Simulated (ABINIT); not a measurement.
## Completion of the band sum in GW: MgO (Periclase)

Wanted: gap and time of MgO (Periclase) with truncated and completed band sums.

Main program and level: ABINIT 10.8.3; PBE and many-body steps on it, plane waves.

The database entry behind the starting cell differs from later determinations by our own check (about 0.1 % long), so it need not match the best structure at ambient conditions.

### 1. Starting point

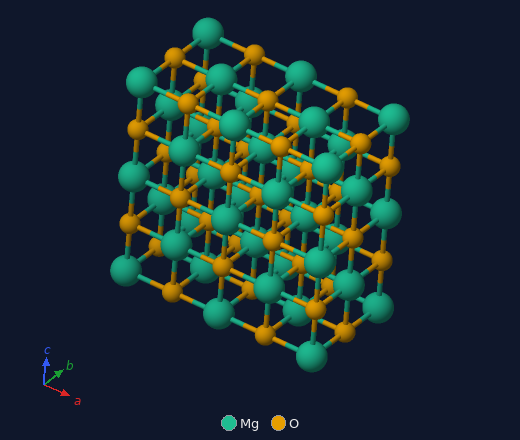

The cell as given, from a free direction (magnesium teal, oxygen orange). 2×1×2 cells are drawn. This picture shows the conventional cell, with its axes. Some periodic images of atoms are drawn too.

The cell and positions come from the Crystallography Open Database and are kept as given unless a step says otherwise.

### 2. Empty states on the mesh, 6×6×6 mesh, 174 bands

This step: ABINIT 10.8.3; DFT, PBE, plane waves, norm-conserving pseudopotentials.

The sums over transitions need many empty states on a uniform mesh; this step solves for them.

run.abi reads:

```
acell 3*1.0 Angstrom
rprim 
  -0.000000000000 2.108500000000 2.108500000000
  2.108500000000 0.000000000000 2.108500000000
  2.108500000000 2.108500000000 0.000000000000
ntypat 2
znucl 12 8
natom 2
typat 1 2
xred 
  0.000000000000 0.000000000000 0.000000000000
  0.500000000000 0.500000000000 0.500000000000
pp_dirpath "pseudos"
pseudos "Mg.upf, O.upf"
ecut 38
ngkpt 6 6 6
nshiftk 1
shiftk 0 0 0
kptopt 1
chksymbreak 0
irdden 1
istwfk *1
nband 174
prtvol 0
optdriver 6
gwr_task "HDIAGO"
paral_kgb 0
occopt 1
indata_prefix "in"
outdata_prefix "out"
tmpdata_prefix "tmp"
```

Started as:

```sh
$ OMP_NUM_THREADS=1 mpirun -n 8 abinit run.abi > log
```

The log of the run:

```text
.Version 10.8.3 of ABINIT. v10.8.2 released Aug 2026.

 Symmetries : space group Fm -3 m (#225); Bravais cF (face-center cubic)
[... echo of the input left out ...]
== DATASET  1 ==================================================================
-   mpi_nproc: 8, omp_nthreads: 1 (-1 if OMP is not activated)

--- !DatasetInfo
iteration_state: {dtset: 1, }
dimensions: {natom: 2, nkpt: 16, mband: 174, nsppol: 1, nspinor: 1, nspden: 1, mpw: 1430, }
cutoff_energies: {ecut:  38.0, pawecutdg:  -1.0, }
[...]
Direct band gap semiconductor
 Fundamental gap:     4.733 (eV)
   VBM:     4.693 (eV) at k: [ 0.0000E+00,  0.0000E+00,  0.0000E+00]
   CBM:     9.426 (eV) at k: [ 0.0000E+00,  0.0000E+00,  0.0000E+00]
 Direct gap:         4.733 (eV) at k: [ 0.0000E+00,  0.0000E+00,  0.0000E+00]

== END DATASET(S) ==============================================================
================================================================================

 -outvars: echo values of variables after computation  --------
           etotal      0.0000000000E+00
            nband         174
             nkpt          16
          spgroup         225
 [... the other variables as echoed above ...]

 Calculation completed.
```

It took 6.7 s on 8 MPI ranks of Arm Neoverse V2, shared host; peak memory 1.4 GiB.

This step gave:

* gap: 4.733 eV
* k of the valence top: 0, 0, 0
* k of the conduction bottom: 0, 0, 0
* least direct gap: 4.733 eV
* k points computed: 16
* lowest point of the top converged band, above the valence top: 221.2354 eV

On this mesh the gap is 4.733 eV.

The density comes from a self-consistent run that is not shown.

### 3. Screening, 6×6×6 mesh, 166 bands, screening to 304.8 eV

The RPA dielectric matrix is built and inverted for each q.

This step: RPA screening on PBE, plane waves, norm-conserving pseudopotentials.

Edit run.abi of step 2 so:

```diff
@@ -20,10 +20,11 @@
 chksymbreak 0
-irdden 1
 istwfk *1
-nband 174
-prtvol 0
-optdriver 6
-gwr_task "HDIAGO"
-paral_kgb 0
 occopt 1
+irdwfk 1
+optdriver 3
+nband 166
+ecuteps 11.2
+inclvkb 2
+awtr 1
+symchi 1
 indata_prefix "in"
```

The log of the run:

```text
.Version 10.8.3 of ABINIT. v10.8.2 released Aug 2026.

 Symmetries : space group Fm -3 m (#225); Bravais cF (face-center cubic)
[... echo of the input left out ...]
== DATASET  1 ==================================================================
-   mpi_nproc: 8, omp_nthreads: 1 (-1 if OMP is not activated)

--- !DatasetInfo
iteration_state: {dtset: 1, }
dimensions: {natom: 2, nkpt: 16, mband: 166, nsppol: 1, nspinor: 1, nspden: 1, mpw: 1430, }
cutoff_energies: {ecut:  38.0, pawecutdg:  -1.0, }
electrons: {nelect:   1.60000000E+01, charge:   0.00000000E+00, occopt:   1.00000000E+00, tsmear:   1.00000000E-02, }

 SCREENING: Calculation of the susceptibility and dielectric matrices

 Based on a program developped by R.W. Godby, V. Olevano, G. Onida, and L. Reining.
 Incorporated in ABINIT by V. Olevano, G.-M. Rignanese, and M. Torrent.
.Using double precision arithmetic ; gwpc =  8

[... cell and pseudopotentials left out ...]
--------------------------------------------------------------------------------

 ==== K-mesh for the wavefunctions ====
 Number of points in the irreducible wedge :    16
[... list of points left out ...]
 Together with 48 symmetry operations and time-reversal symmetry
 yields   216 points in the full Brillouin Zone.

 ==== Q-mesh for the screening function ====
 Number of points in the irreducible wedge :    16
[... list of points left out ...]
 Together with 48 symmetry operations and time-reversal symmetry
 yields   216 points in the full Brillouin Zone.

 setmesh: FFT mesh size selected  =    24x   24x   24
          total number of points  =        13824

 vcoul_init : cutoff-mode = AUXILIARY_FUNCTION
 q-points for optical limit:   1
     1)      0.000010    0.000020    0.000030

- screening: taking advantage of time-reversal symmetry
- Maximum band index for partially occupied states nbvw = 8
- Remaining bands to be divided among processors   nbcw = 158
- Number of bands treated by each node ~19

 Number of electrons calculated from density =   16.0000; Expected =   16.0000
 average of density, n =  0.126466
 r_s =    1.2359
 omega_plasma =   34.3038 [eV]

 calculating chi0 at frequencies [eV] :
  1    0.000000E+00    0.000000E+00
  2    0.000000E+00    3.430377E+01

--------------------------------------------------------------------------------
  q-point number  1        q = ( 0.000000, 0.000000, 0.000000) [r.l.u.]
--------------------------------------------------------------------------------
[... chi0 elements left out ...]
 For q-point:  0.000010 0.000020 0.000030
  dielectric constant =   3.0343
  dielectric constant without local fields =   3.2587

  Average fulfillment of the sum rule on Im[epsilon] for q-point    1 :     86.09  [%]
[... wings left out ...]
  q-point number  2        q = ( 0.166667, 0.000000, 0.000000) [r.l.u.]
--------------------------------------------------------------------------------
[... chi0 elements left out ...]
  Average fulfillment of the sum rule on Im[epsilon] for q-point    2 :     97.27  [%]

 [... 14 further q-points ...]
```

Wall time 75 s (8 MPI ranks); peak memory 1.6 GiB.

This step gave:

```
ε∞ with local fields, on this mesh, along the program's q direction : 3.034
the same without local fields                                       : 3.259
plasma frequency                                                    : 34.30 eV
plane waves in the screening matrix                                 : 259
```

Local fields lower ε∞ by 7 %.

### 4. 166 bands

The self-energy is evaluated for the states that the input lists, and the levels follow from it, in one-shot runs by the linearised quasiparticle equation.

This step: G0W0 on PBE, plane waves, norm-conserving pseudopotentials.

Edit run.abi of step 3 so:

```diff
@@ -23,8 +23,15 @@
 irdwfk 1
-optdriver 3
+optdriver 4
 nband 166
+gwcalctyp 0
+ecutsigx 38
+symsigma 1
+nkptgw 1
+kptgw 
+  0.0000000000 0.0000000000 0.0000000000
+bdgw 
+  6 12
 ecuteps 11.2
-inclvkb 2
-awtr 1
-symchi 1
+irdscr 1
+ppmodel 1
 indata_prefix "in"
```

The log of the run:

```text
.Version 10.8.3 of ABINIT. v10.8.2 released Aug 2026.

 Symmetries : space group Fm -3 m (#225); Bravais cF (face-center cubic)
[... echo of the input left out ...]
== DATASET  1 ==================================================================
-   mpi_nproc: 8, omp_nthreads: 1 (-1 if OMP is not activated)

--- !DatasetInfo
iteration_state: {dtset: 1, }
dimensions: {natom: 2, nkpt: 16, mband: 166, nsppol: 1, nspinor: 1, nspden: 1, mpw: 1430, }
cutoff_energies: {ecut:  38.0, pawecutdg:  -1.0, }
electrons: {nelect:   1.60000000E+01, charge:   0.00000000E+00, occopt:   1.00000000E+00, tsmear:   1.00000000E-02, }

 SIGMA: Calculation of the GW corrections

 Based on a program developped by R.W. Godby, V. Olevano, G. Onida, and L. Reining.
 Incorporated in ABINIT by V. Olevano, G.-M. Rignanese, and M. Torrent.
.Using double precision arithmetic ; gwpc =  8

[... cell and pseudopotentials left out ...]
--------------------------------------------------------------------------------

 ==== K-mesh for the wavefunctions ====
 Number of points in the irreducible wedge :    16
[... list of points left out ...]
 Together with 48 symmetry operations and time-reversal symmetry
 yields   216 points in the full Brillouin Zone.

 ==== Q-mesh for screening function ====
 Number of points in the irreducible wedge :    16
[... list of points left out ...]
 Together with 48 symmetry operations and time-reversal symmetry
 yields   216 points in the full Brillouin Zone.

 vcoul_init : cutoff-mode = AUXILIARY_FUNCTION
 q-points for optical limit:   1
     1)      0.000010    0.000020    0.000030
 setmesh: FFT mesh size selected  =    32x   32x   32
          total number of points  =        32768

 Number of electrons calculated from density =   16.0000; Expected =   16.0000
 average of density, n =  0.126466
 r_s =    1.2359
 omega_plasma =   34.3038 [eV]

 === KS Band Gaps ===
  >>>> For spin  1
   Minimum direct gap =   4.7331 [eV], located at k-point      :   0.0000  0.0000  0.0000
   Fundamental gap    =   4.7331 [eV], Top of valence bands at :   0.0000  0.0000  0.0000
                                       Bottom of conduction at :   0.0000  0.0000  0.0000
 SIGMA fundamental parameters:
 PLASMON POLE MODEL  1
 number of plane-waves for SigmaX                 1411
 number of plane-waves for SigmaC and W            259
 number of plane-waves for wavefunctions          1411
 number of bands                                   166
 number of independent spin polarizations            1
 number of spinorial components                      1
 number of k-points in IBZ                          16
 number of q-points in IBZ                          16
 number of symmetry operations                      48
 number of k-points in BZ                          216
 number of q-points in BZ                          216
 number of frequencies for dSigma/dE                 9
 frequency step for dSigma/dE [eV]                0.25
 number of omega for Sigma on real axis              0
 max omega for Sigma on real axis  [eV]           0.00
 zcut for avoiding poles [eV]                     0.10

 EPSILON^-1 parameters (SCR file):
 dimension of the eps^-1 matrix on file            259
 dimension of the eps^-1 matrix used               259
 number of plane-waves for wavefunctions          1411
 number of bands                                   166
 number of q-points in IBZ                          16
 number of frequencies                               2
 number of real frequencies                          1
 number of imag frequencies                          1

 matrix elements of self-energy operator (all in [eV])

 Perturbative Calculation

--- !SelfEnergy_ee
iteration_state: {dtset: 1, }
kpoint     : [   0.000,    0.000,    0.000, ]
spin       : 1
KS_gap     :    4.733
QP_gap     :    7.073
Delta_QP_KS:    2.340
data: !SigmaeeData |
     Band     E0 <VxcDFT>   SigX SigC(E0)      Z dSigC/dE  Sig(E)    E-E0       E
        6   4.693 -20.107 -25.567   3.571   0.805  -0.242 -21.628  -1.521   3.172
        7   4.693 -20.107 -25.567   3.571   0.805  -0.242 -21.628  -1.521   3.172
        8   4.693 -20.107 -25.567   3.571   0.805  -0.242 -21.628  -1.521   3.172
        9   9.426 -13.453  -8.885  -3.608   0.854  -0.172 -12.633   0.820  10.246
       10  20.632  -9.568  -3.679  -4.671   0.862  -0.160  -8.518   1.051  21.683
       11  20.632  -9.568  -3.679  -4.671   0.862  -0.160  -8.518   1.051  21.683
       12  20.632  -9.568  -3.679  -4.671   0.862  -0.160  -8.518   1.051  21.683

== END DATASET(S) ==============================================================
================================================================================

 -outvars: echo values of variables after computation  --------
           etotal      0.0000000000E+00
            nband         166
             nkpt          16
          spgroup         225
 [... the other variables as echoed above ...]

 Calculation completed.
```

Elapsed: 8 s, on 8 MPI ranks; peak memory 1.6 GiB.

Numbers from this step:

| Property | Result |
| --- | --- |
| G0W0 gap on the points computed | 7.074 eV |
| starting gap on the mesh | 4.733 eV |
| k of the valence top | 0, 0, 0 |
| k of the conduction bottom | 0, 0, 0 |
| Z at the valence top | 0.805 |
| Z at the conduction bottom | 0.854 |
| least direct G0W0 gap on the computed points | 7.074 eV |

The gap on the mesh goes from 4.73 eV to 7.07 eV, a correction of +2.34 eV.

### 5. Screening, 6×6×6 mesh, 22 bands, screening to 304.8 eV

This step: RPA screening on PBE, plane waves, norm-conserving pseudopotentials.

Edit run.abi of step 4 so:

```diff
@@ -23,15 +23,8 @@
 irdwfk 1
-optdriver 4
-nband 166
-gwcalctyp 0
-ecutsigx 38
-symsigma 1
-nkptgw 1
-kptgw 
-  0.0000000000 0.0000000000 0.0000000000
-bdgw 
-  6 12
+optdriver 3
+nband 22
 ecuteps 11.2
-irdscr 1
-ppmodel 1
+inclvkb 2
+awtr 1
+symchi 1
 indata_prefix "in"
```

The log of the run:

```text
.Version 10.8.3 of ABINIT. v10.8.2 released Aug 2026.

 Symmetries : space group Fm -3 m (#225); Bravais cF (face-center cubic)
[... echo of the input left out ...]
== DATASET  1 ==================================================================
-   mpi_nproc: 8, omp_nthreads: 1 (-1 if OMP is not activated)

--- !DatasetInfo
iteration_state: {dtset: 1, }
dimensions: {natom: 2, nkpt: 16, mband: 22, nsppol: 1, nspinor: 1, nspden: 1, mpw: 1430, }
cutoff_energies: {ecut:  38.0, pawecutdg:  -1.0, }
electrons: {nelect:   1.60000000E+01, charge:   0.00000000E+00, occopt:   1.00000000E+00, tsmear:   1.00000000E-02, }

 SCREENING: Calculation of the susceptibility and dielectric matrices

 Based on a program developped by R.W. Godby, V. Olevano, G. Onida, and L. Reining.
 Incorporated in ABINIT by V. Olevano, G.-M. Rignanese, and M. Torrent.
.Using double precision arithmetic ; gwpc =  8

[... cell and pseudopotentials left out ...]
--------------------------------------------------------------------------------

 ==== K-mesh for the wavefunctions ====
 Number of points in the irreducible wedge :    16
[... list of points left out ...]
 Together with 48 symmetry operations and time-reversal symmetry
 yields   216 points in the full Brillouin Zone.

 ==== Q-mesh for the screening function ====
 Number of points in the irreducible wedge :    16
[... list of points left out ...]
 Together with 48 symmetry operations and time-reversal symmetry
 yields   216 points in the full Brillouin Zone.

 setmesh: FFT mesh size selected  =    24x   24x   24
          total number of points  =        13824

 vcoul_init : cutoff-mode = AUXILIARY_FUNCTION
 q-points for optical limit:   1
     1)      0.000010    0.000020    0.000030

- screening: taking advantage of time-reversal symmetry
- Maximum band index for partially occupied states nbvw = 8
- Remaining bands to be divided among processors   nbcw = 14
- Number of bands treated by each node ~1

 Number of electrons calculated from density =   16.0000; Expected =   16.0000
 average of density, n =  0.126466
 r_s =    1.2359
 omega_plasma =   34.3038 [eV]

 calculating chi0 at frequencies [eV] :
  1    0.000000E+00    0.000000E+00
  2    0.000000E+00    3.430377E+01

--------------------------------------------------------------------------------
  q-point number  1        q = ( 0.000000, 0.000000, 0.000000) [r.l.u.]
--------------------------------------------------------------------------------
[... chi0 elements left out ...]
 For q-point:  0.000010 0.000020 0.000030
  dielectric constant =   2.9882
  dielectric constant without local fields =   3.2026

  Average fulfillment of the sum rule on Im[epsilon] for q-point    1 :     20.16  [%]
[... wings left out ...]
  q-point number  2        q = ( 0.166667, 0.000000, 0.000000) [r.l.u.]
--------------------------------------------------------------------------------
[... chi0 elements left out ...]
  Average fulfillment of the sum rule on Im[epsilon] for q-point    2 :     44.58  [%]

 [... 14 further q-points ...]
```

The job ended after 9.7 s (8 MPI ranks; peak memory 0.92 GiB; 77 s of CPU time).

This step gave:

| Quantity | Value |
| --- | --- |
| ε∞ with local fields, on this mesh, along the program's q direction | 2.988 |
| the same without local fields | 3.203 |
| plasma frequency | 34.30 eV |
| plane waves in the screening matrix | 259 |

### 6. 22 bands

This step: G0W0 on PBE, plane waves, norm-conserving pseudopotentials.

Edit run.abi of step 5 so:

```diff
@@ -23,8 +23,15 @@
 irdwfk 1
-optdriver 3
+optdriver 4
 nband 22
+gwcalctyp 0
+ecutsigx 38
+symsigma 1
+nkptgw 1
+kptgw 
+  0.0000000000 0.0000000000 0.0000000000
+bdgw 
+  6 12
 ecuteps 11.2
-inclvkb 2
-awtr 1
-symchi 1
+irdscr 1
+ppmodel 1
 indata_prefix "in"
```

The log of the run:

```text
.Version 10.8.3 of ABINIT. v10.8.2 released Aug 2026.

 Symmetries : space group Fm -3 m (#225); Bravais cF (face-center cubic)
[... echo of the input left out ...]
== DATASET  1 ==================================================================
-   mpi_nproc: 8, omp_nthreads: 1 (-1 if OMP is not activated)

--- !DatasetInfo
iteration_state: {dtset: 1, }
dimensions: {natom: 2, nkpt: 16, mband: 22, nsppol: 1, nspinor: 1, nspden: 1, mpw: 1430, }
cutoff_energies: {ecut:  38.0, pawecutdg:  -1.0, }
electrons: {nelect:   1.60000000E+01, charge:   0.00000000E+00, occopt:   1.00000000E+00, tsmear:   1.00000000E-02, }

 SIGMA: Calculation of the GW corrections

 Based on a program developped by R.W. Godby, V. Olevano, G. Onida, and L. Reining.
 Incorporated in ABINIT by V. Olevano, G.-M. Rignanese, and M. Torrent.
.Using double precision arithmetic ; gwpc =  8

[... cell and pseudopotentials left out ...]
--------------------------------------------------------------------------------

 ==== K-mesh for the wavefunctions ====
 Number of points in the irreducible wedge :    16
[... list of points left out ...]
 Together with 48 symmetry operations and time-reversal symmetry
 yields   216 points in the full Brillouin Zone.

 ==== Q-mesh for screening function ====
 Number of points in the irreducible wedge :    16
[... list of points left out ...]
 Together with 48 symmetry operations and time-reversal symmetry
 yields   216 points in the full Brillouin Zone.

 vcoul_init : cutoff-mode = AUXILIARY_FUNCTION
 q-points for optical limit:   1
     1)      0.000010    0.000020    0.000030
 setmesh: FFT mesh size selected  =    32x   32x   32
          total number of points  =        32768

 Number of electrons calculated from density =   16.0000; Expected =   16.0000
[...]
number of q-points in BZ                          216
 number of frequencies for dSigma/dE                 9
 frequency step for dSigma/dE [eV]                0.25
 number of omega for Sigma on real axis              0
 max omega for Sigma on real axis  [eV]           0.00
 zcut for avoiding poles [eV]                     0.10

 EPSILON^-1 parameters (SCR file):
 dimension of the eps^-1 matrix on file            259
 dimension of the eps^-1 matrix used               259
 number of plane-waves for wavefunctions          1411
 number of bands                                    22
 number of q-points in IBZ                          16
 number of frequencies                               2
 number of real frequencies                          1
 number of imag frequencies                          1

 matrix elements of self-energy operator (all in [eV])

 Perturbative Calculation

--- !SelfEnergy_ee
iteration_state: {dtset: 1, }
kpoint     : [   0.000,    0.000,    0.000, ]
spin       : 1
KS_gap     :    4.733
QP_gap     :    6.918
Delta_QP_KS:    2.185
data: !SigmaeeData |
     Band     E0 <VxcDFT>   SigX SigC(E0)      Z dSigC/dE  Sig(E)    E-E0       E
        6   4.693 -20.107 -25.567   4.597   0.805  -0.243 -20.802  -0.694   3.999
        7   4.693 -20.107 -25.567   4.597   0.805  -0.243 -20.802  -0.694   3.999
        8   4.693 -20.107 -25.567   4.597   0.805  -0.243 -20.802  -0.694   3.999
        9   9.426 -13.453  -8.885  -2.822   0.854  -0.171 -11.962   1.491  10.917
       10  20.632  -9.568  -3.679  -3.787   0.865  -0.156  -7.750   1.819  22.451
       11  20.632  -9.568  -3.679  -3.787   0.865  -0.156  -7.750   1.819  22.451
       12  20.632  -9.568  -3.679  -3.787   0.865  -0.156  -7.750   1.819  22.451

== END DATASET(S) ==============================================================
================================================================================

 -outvars: echo values of variables after computation  --------
           etotal      0.0000000000E+00
            nband          22
             nkpt          16
          spgroup         225
 [... the other variables as echoed above ...]

 Calculation completed.
```

Run time: 2.7 s. Hardware: 8 MPI ranks; peak memory 0.18 GiB.

This step gave:

* G0W0 gap on the points computed: 6.918 eV
* starting gap on the mesh: 4.733 eV
* k of the valence top: 0, 0, 0
* k of the conduction bottom: 0, 0, 0
* Z at the valence top: 0.805
* Z at the conduction bottom: 0.854
* least direct G0W0 gap on the computed points: 6.918 eV

Against G0W0 in ABINIT (6×6×6 mesh, 166 bands, screening to 304.8 eV, Godby-Needs plasmon pole), the gap moves by −0.156 eV.

[end of part 1 of 2]

[Paths, hosts, dates, memory and timing lines, banners, echoed tables and standing remarks are left out of the program output.]

[Logs are printed without paths, hosts, clocks, repeated set-up lines and the standing remarks that a program may print on its own settings, such as how far it seeks lower states.]

[Runs of the session that timed out or met a known fault of the program may be left out.]

[Hosts, paths, dates, database ids (printed as entryN), source tags and the programs' standing remarks are cut or masked in the printed files.]

[G0W0 gaps are taken among the corrected bands and points alone; a level outside them can change the order at an edge.]

[Where the unnamed code stands beside ABINIT at settings called matched, ABINIT's density can come from a denser mesh and the files from another edition; pairs whose starting gaps differed by over 0.03 eV were left out, so agreement reads better than it is.]
